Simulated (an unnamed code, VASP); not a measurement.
# Cr2CdS4: VASP beside the unnamed code

One calculation is typed for both programs; each brings its own data sets and cutoff. How far apart do they land?

Main program and level: unnamed code; plane waves, with VASP 6.6.1 beside it; single point at PBEsol, single point at LDA and single point at r2SCAN.

## 1. Starting point

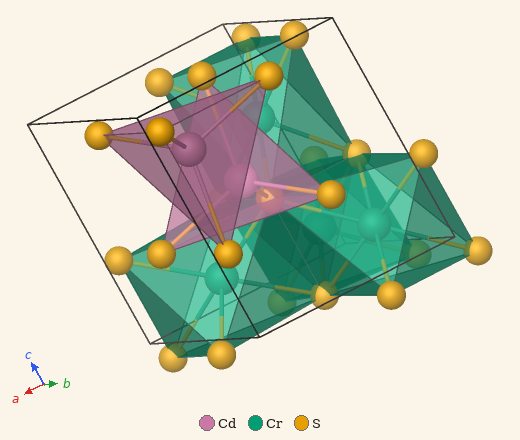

Start, viewed slightly off an axis; cadmium pink, chromium teal, sulfur orange. Some periodic images of atoms are drawn too.

Structure file:

```cif
data_structure
_symmetry_space_group_name_H-M 'P 1'
_symmetry_Int_Tables_number 1
_cell_length_a 7.2248
_cell_length_b 7.2248
_cell_length_c 7.2248
_cell_angle_alpha 60.000
_cell_angle_beta 60.000
_cell_angle_gamma 60.000
_cell_volume 266.66
loop_
_atom_site_label
_atom_site_type_symbol
_atom_site_fract_x
_atom_site_fract_y
_atom_site_fract_z
_atom_site_occupancy
Cd1 Cd 0.75000 0.75000 0.75000 1
Cd2 Cd 0.50000 0.50000 0.50000 1
Cr3 Cr 0.12500 0.62500 0.12500 1
Cr4 Cr 0.12500 0.12500 0.62500 1
Cr5 Cr 0.62500 0.12500 0.12500 1
Cr6 Cr 0.12500 0.12500 0.12500 1
S7 S 0.36070 0.36070 0.91790 1
S8 S 0.88930 0.33210 0.88930 1
S9 S 0.36070 0.36070 0.36070 1
S10 S 0.33210 0.88930 0.88930 1
S11 S 0.36070 0.91790 0.36070 1
S12 S 0.88930 0.88930 0.33210 1
S13 S 0.91790 0.36070 0.36070 1
S14 S 0.88930 0.88930 0.88930 1
```

## 2. VASP: single point, PBEsol

With cell and atoms fixed, the geometry can't cause a difference; cores, projectors, grids and the points listed under the comparison can.

Lines of VASP's logs that name or quote its potential files are left out.

INCAR

```
SYSTEM = Cr2CdS4
PREC = Accurate
ENCUT = 400
EDIFF = 1E-06
NELM = 150
ISMEAR = 0
SIGMA = 0.03
LREAL = .FALSE.
ALGO = Normal
GGA = PS
NBANDS = 81
ISPIN = 2
MAGMOM = 0 0 3 3 3 3 0 0 0 0 0 0 0 0
LMAXMIX = 4
LORBIT = 11
LWAVE = .FALSE.
LCHARG = .FALSE.
KPAR = 8
```

POSCAR

```
Cr2CdS4
1.0
    0.0000000000      5.1087000000      5.1087000000
    5.1087000000      0.0000000000      5.1087000000
    5.1087000000      5.1087000000      0.0000000000
Cd Cr S
2 4 8
Direct
    0.7500000000      0.7500000000      0.7500000000
    0.5000000000      0.5000000000      0.5000000000
    0.1250000000      0.6250000000      0.1250000000
    0.1250000000      0.1250000000      0.6250000000
    0.6250000000      0.1250000000      0.1250000000
    0.1250000000      0.1250000000      0.1250000000
    0.3607000000      0.3607000000      0.9179000000
    0.8893000000      0.3321000000      0.8893000000
    0.3607000000      0.3607000000      0.3607000000
    0.3321000000      0.8893000000      0.8893000000
    0.3607000000      0.9179000000      0.3607000000
    0.8893000000      0.8893000000      0.3321000000
    0.9179000000      0.3607000000      0.3607000000
    0.8893000000      0.8893000000      0.8893000000
```

KPOINTS

```
Automatic mesh
0
Gamma
4 4 4
0 0 0
```

Potentials, in the order of the species: Cd, Cr_pv and S (PBE family, release 64).

Run with:

```bash
mpirun -np 8 vasp_std
```

Numbers of over 12 decimals in the logs are rounded to 6 here.

Log:

```text
[banner, memory and clock lines left out]
running    8 mpi-ranks, on    1 nodes
 distrk:  each k-point on    1 cores,    8 groups
 distr:  one band on    1 cores,    1 groups

 POSCAR found type information on POSCAR CdCrS
 POSCAR found :  3 types and      14 ions
|                                                                             |
|           W    W    AA    RRRRR   N    N  II  N    N   GGGG   !!!           |
|           W    W   A  A   R    R  NN   N  II  NN   N  G    G  !!!           |
|           W    W  A    A  R    R  N N  N  II  N N  N  G       !!!           |
|           W WW W  AAAAAA  RRRRR   N  N N  II  N  N N  G  GGG   !            |
|           WW  WW  A    A  R   R   N   NN  II  N   NN  G    G                |
|           W    W  A    A  R    R  N    N  II  N    N   GGGG   !!!           |
|                                                                             |
|     For optimal performance we recommend to set                             |
|       NCORE = 2 up to number-of-cores-per-socket                            |
|     NCORE specifies how many cores store one orbital (NPAR=cpu/NCORE).      |
|     This setting can greatly improve the performance of VASP for DFT.       |
|     The default, NCORE=1 might be grossly inefficient on modern             |
|     multi-core architectures or massively parallel machines. Do your        |
|     Unfortunately you need to use the default for GW and RPA                |
|     calculations (for HF NCORE is supported but not extensively tested      |
|     yet).                                                                   |
|                                                                             |

|                                                                             |
|               ----> ADVICE to this user running VASP <----                  |
|                                                                             |
|     You enforced a specific xc type in the INCAR file but a different       |
|     [... a line on the potential file left out ...]
|     I HOPE YOU KNOW WHAT YOU ARE DOING!                                     |
|                                                                             |

 LDA part: xc-table for (Slater+PW92), standard interpolation
 POSCAR, INCAR and KPOINTS ok, starting setup
 FFT: planning ... GRIDC
 FFT: planning ... GRID_SOFT
 FFT: planning ... GRID
 WAVECAR not read
 entering main loop
       N       E                     dE             d eps       ncg     rms          rms(c)
DAV:   1     0.106919967575E+04    0.10692E+04   -0.53122E+04  2896   0.120E+03
DAV:   2     0.945553183695E+01   -0.10597E+04   -0.10021E+04  2736   0.362E+02
DAV:   3    -0.935228576000E+02   -0.10298E+03   -0.10059E+03  3184   0.114E+02
DAV:   4    -0.967135998751E+02   -0.31907E+01   -0.31767E+01  3048   0.194E+01
DAV:   5    -0.967970144065E+02   -0.83415E-01   -0.83392E-01  3358   0.318E+00    0.316E+01
DAV:   6    -0.934202680921E+02    0.33767E+01   -0.74730E+01  3167   0.482E+01    0.301E+01
DAV:   7    -0.881062252125E+02    0.53140E+01   -0.30917E+01  3070   0.422E+01    0.162E+01
DAV:   8    -0.880080973292E+02    0.98128E-01   -0.40552E+00  2903   0.735E+00    0.690E+00
DAV:   9    -0.878886785028E+02    0.11942E+00   -0.74743E-01  3308   0.455E+00    0.205E+00
DAV:  10    -0.878818745355E+02    0.68040E-02   -0.13655E-01  2895   0.197E+00    0.845E-01
DAV:  11    -0.878815740359E+02    0.30050E-03   -0.12026E-02  3364   0.401E-01    0.436E-01
DAV:  12    -0.878820088934E+02   -0.43486E-03   -0.13446E-03  3139   0.141E-01    0.227E-01
DAV:  13    -0.878820988716E+02   -0.89978E-04   -0.11196E-04  3213   0.390E-02    0.119E-01
DAV:  14    -0.878821543900E+02   -0.55518E-04   -0.70796E-05  2855   0.296E-02    0.380E-02
DAV:  15    -0.878821607605E+02   -0.63705E-05   -0.18273E-05  3055   0.157E-02    0.143E-02
DAV:  16    -0.878821623545E+02   -0.15940E-05   -0.29684E-06  2418   0.555E-03    0.686E-03
DAV:  17    -0.878821635956E+02   -0.12411E-05   -0.98151E-07  1928   0.388E-03    0.348E-03
DAV:  18    -0.878821636622E+02   -0.66611E-07   -0.30169E-07  1696   0.171E-03
   1 F= -.87882164E+02 E0= -.87882164E+02  d E =-.172071E-14  mag=    12.0000
```

From OUTCAR (step 2):

```text
ion  position               nearest neighbor table
   1  0.750  0.750  0.750-  14 2.47  10 2.47  12 2.47   8 2.47
   2  0.500  0.500  0.500-   9 2.47   7 2.47  11 2.47  13 2.47
   3  0.125  0.625  0.125-   7 2.42  10 2.42  12 2.42  13 2.42   9 2.42  14 2.42
   4  0.125  0.125  0.625-   8 2.42  10 2.42  11 2.42  13 2.42   9 2.42  14 2.42
   5  0.625  0.125  0.125-   7 2.42   8 2.42  11 2.42  12 2.42   9 2.42  14 2.42
   6  0.125  0.125  0.125-   7 2.42   8 2.42  10 2.42  11 2.42  12 2.42  13 2.42
   7  0.361  0.361  0.918-   3 2.42   5 2.42   6 2.42   2 2.47
   8  0.889  0.332  0.889-   4 2.42   5 2.42   6 2.42   1 2.47
   9  0.361  0.361  0.361-   3 2.42   4 2.42   5 2.42   2 2.47
  10  0.332  0.889  0.889-   3 2.42   4 2.42   6 2.42   1 2.47
  11  0.361  0.918  0.361-   4 2.42   5 2.42   6 2.42   2 2.47
  12  0.889  0.889  0.332-   3 2.42   5 2.42   6 2.42   1 2.47
  13  0.918  0.361  0.361-   3 2.42   4 2.42   6 2.42   2 2.47
  14  0.889  0.889  0.889-   3 2.42   4 2.42   5 2.42   1 2.47

  LATTYP: Found a face centered cubic cell.
 ALAT       =    10.2174000000

 Subroutine GETGRP returns: Found 48 space group operations
 (whereof 24 operations were pure point group operations)

The static configuration has the point symmetry T_d .
 The point group associated with its full space group is O_h .

 Found      8 irreducible k-points:

   k-points           NKPTS =      8   k-points in BZ     NKDIM =      8   number of bands    NBANDS=     81

   dimension x,y,z NGX =    48 NGY =   48 NGZ =   48
   dimension x,y,z NGXF=    96 NGYF=   96 NGZF=   96

   ENCUT  =  400.0 eV  29.40 Ry    5.42 a.u.  11.78 11.78 11.78*2*pi/ulx,y,z

   NELECT =     120.0000    total number of electrons

 k-points in reciprocal lattice and weights: Automatic mesh
   0.00000000  0.00000000  0.00000000       0.016
   0.25000000  0.00000000  0.00000000       0.125
   0.50000000  0.00000000  0.00000000       0.062
   0.25000000  0.25000000  0.00000000       0.094
   0.50000000  0.25000000  0.00000000       0.375
  -0.25000000  0.25000000  0.00000000       0.188
   0.50000000  0.50000000  0.00000000       0.047
  -0.25000000  0.50000000  0.25000000       0.094

 average (electrostatic) potential at core
       1 -36.6258       2 -36.6258       3 -71.3793       4 -71.3793       5 -71.3793
       6 -71.3793       7 -86.6323       8 -86.6323       9 -86.6323      10 -86.6323
      11 -86.6323      12 -86.6323      13 -86.6323      14 -86.6323

 E-fermi :   4.7625

 spin component 1
 k-point     1 :       0.0000    0.0000    0.0000
  band No.  band energies     occupation
    ...
     62       3.9425      1.00000
     63       3.9425      1.00000
     64       4.2543      1.00000
     65       4.2543      1.00000
     66       4.2543      1.00000
     67       6.7780      0.00000
     68       6.7780      0.00000
     69       6.7780      0.00000
     70       6.8813      0.00000
     71       6.8813      0.00000
    ...

 k-point     2 :       0.2500    0.0000    0.0000
  band No.  band energies     occupation
    ...
     62       3.9380      1.00000
     63       3.9462      1.00000
     64       4.1983      1.00000
     65       4.3615      1.00000
     66       4.3615      1.00000
     67       6.1625      0.00000
     68       6.4598      0.00000
     69       6.4598      0.00000
     70       6.5632      0.00000
     71       6.5632      0.00000
    ...

 k-point     3 :       0.5000    0.0000    0.0000
  band No.  band energies     occupation
    ...
     62       4.1716      1.00000
     63       4.1716      1.00000
     64       4.2023      1.00000
     65       4.2597      1.00000
     66       4.2597      1.00000
     67       5.9013      0.00000
     68       6.1924      0.00000
     69       6.1924      0.00000
     70       6.2654      0.00000
     71       6.2654      0.00000
    ...

 k-point     4 :       0.2500    0.2500    0.0000
  band No.  band energies     occupation
    ...
     62       4.0183      1.00000
     63       4.0329      1.00000
     64       4.0329      1.00000
     65       4.5155      1.00000
     66       4.5155      1.00000
     67       5.8540      0.00000
     68       6.2286      0.00000
     69       6.2286      0.00000
     70       6.2636      0.00000
     71       6.7231      0.00000
    ...

 k-point     5 :       0.5000    0.2500    0.0000
  band No.  band energies     occupation
    ...
     62       4.1251      1.00000
     63       4.1608      1.00000
     64       4.2322      1.00000
     65       4.4790      1.00000
     66       4.5387      1.00000
     67       5.7269      0.00000
     68       5.8276      0.00000
     69       5.9439      0.00000
     70       6.1638      0.00000
     71       6.3392      0.00000
    ...

 k-point     6 :      -0.2500    0.2500    0.0000
  band No.  band energies     occupation
    ...
     62       4.0242      1.00000
     63       4.0579      1.00000
     64       4.2038      1.00000
     65       4.2483      1.00000
     66       4.5971      1.00000
     67       5.9838      0.00000
     68       6.1324      0.00000
     69       6.2066      0.00000
     70       6.2411      0.00000
     71       6.2932      0.00000
    ...

  Total       -4.0350016     -4.0350016     -4.0350016      0.0000000      0.0000000      0.0000000
  in kB      -24.2433762    -24.2433762    -24.2433762      0.0000000      0.0000000      0.0000000
  external PRESSURE =     -24.2433762 kB  Pullay stress =       0.0000000 kB

  energy-cutoff  :      400.00
  volume of cell :      266.66
      direct lattice vectors                 reciprocal lattice vectors
     0.000000000  5.108700000  5.108700000    -0.097872257  0.097872257  0.097872257
     5.108700000  0.000000000  5.108700000     0.097872257 -0.097872257  0.097872257
     5.108700000  5.108700000  0.000000000     0.097872257  0.097872257 -0.097872257

 POSITION                                       TOTAL-FORCE (eV/Angst)
 -----------------------------------------------------------------------------------
      7.66305      7.66305      7.66305        -0.000000     -0.000000     -0.000000
      5.10870      5.10870      5.10870        -0.000000     -0.000000     -0.000000
      3.83152      1.27717      3.83152        -0.000000     -0.000000     -0.000000
      3.83152      3.83152      1.27717        -0.000000     -0.000000     -0.000000
      1.27717      3.83152      3.83152        -0.000000     -0.000000     -0.000000
      1.27717      1.27717      1.27717        -0.000000     -0.000000     -0.000000
      6.53198      6.53198      3.68542         0.335237      0.335237     -0.335237
      6.23977      9.08633      6.23977        -0.335237      0.335237     -0.335237
      3.68542      3.68542      3.68542        -0.335237     -0.335237     -0.335237
      9.08633      6.23977      6.23977         0.335237     -0.335237     -0.335237
      6.53198      3.68542      6.53198         0.335237     -0.335237      0.335237
      6.23977      6.23977      9.08633        -0.335237     -0.335237      0.335237
      3.68542      6.53198      6.53198        -0.335237      0.335237      0.335237
      9.08633      9.08633      9.08633         0.335237      0.335237      0.335237
 -----------------------------------------------------------------------------------
    total drift:                                0.000000      0.000000      0.000000

  FREE ENERGIE OF THE ION-ELECTRON SYSTEM (eV)
  ---------------------------------------------------
  free  energy   TOTEN  =       -87.8821636622 eV

  energy  without entropy=      -87.8821636622  energy(sigma->0) =      -87.88216366

 total charge
# of ion       s       p       d       tot
------------------------------------------
    1        0.453   0.372   9.545  10.369
    2        0.453   0.372   9.545  10.369
    3        0.280   6.281   4.062  10.623
    4        0.280   6.281   4.062  10.623
    5        0.280   6.281   4.062  10.623
    6        0.280   6.281   4.062  10.623
    7        1.321   2.389   0.000   3.710
    8        1.321   2.389   0.000   3.710
    9        1.321   2.389   0.000   3.710
   10        1.321   2.389   0.000   3.710
   11        1.321   2.389   0.000   3.710
   12        1.321   2.389   0.000   3.710
   13        1.321   2.389   0.000   3.710
   14        1.321   2.389   0.000   3.710
--------------------------------------------------
tot         12.589  44.979  35.336  92.905

 magnetization (x)
# of ion       s       p       d       tot
------------------------------------------
    1        0.015   0.015  -0.003   0.027
    2        0.015   0.015  -0.003   0.027
    3        0.038   0.040   2.845   2.922
    4        0.038   0.040   2.845   2.922
    5        0.038   0.040   2.845   2.922
    6        0.038   0.040   2.845   2.922
    7       -0.005  -0.072   0.000  -0.077
    8       -0.005  -0.072   0.000  -0.077
    9       -0.005  -0.072   0.000  -0.077
   10       -0.005  -0.072   0.000  -0.077
   11       -0.005  -0.072   0.000  -0.077
   12       -0.005  -0.072   0.000  -0.077
   13       -0.005  -0.072   0.000  -0.077
   14       -0.005  -0.072   0.000  -0.077
--------------------------------------------------
tot          0.137  -0.383  11.373  11.127

[... 6 further parts left out ...]
```

The run ends at a pressure of -2.42 GPa, with forces up to 0.58 eV/Å.

[end of part 1 of 3]

[Lines on the potential files, build, host, timing and source positions are cut from VASP's logs without a mark.]

[Logs are printed without paths, hosts, clocks, repeated set-up lines and the standing remarks that a program may print on its own settings, such as how far it seeks lower states.]

[Hosts, paths, dates, database ids (printed as entryN), source tags and the programs' standing remarks are cut or masked in the printed files.]
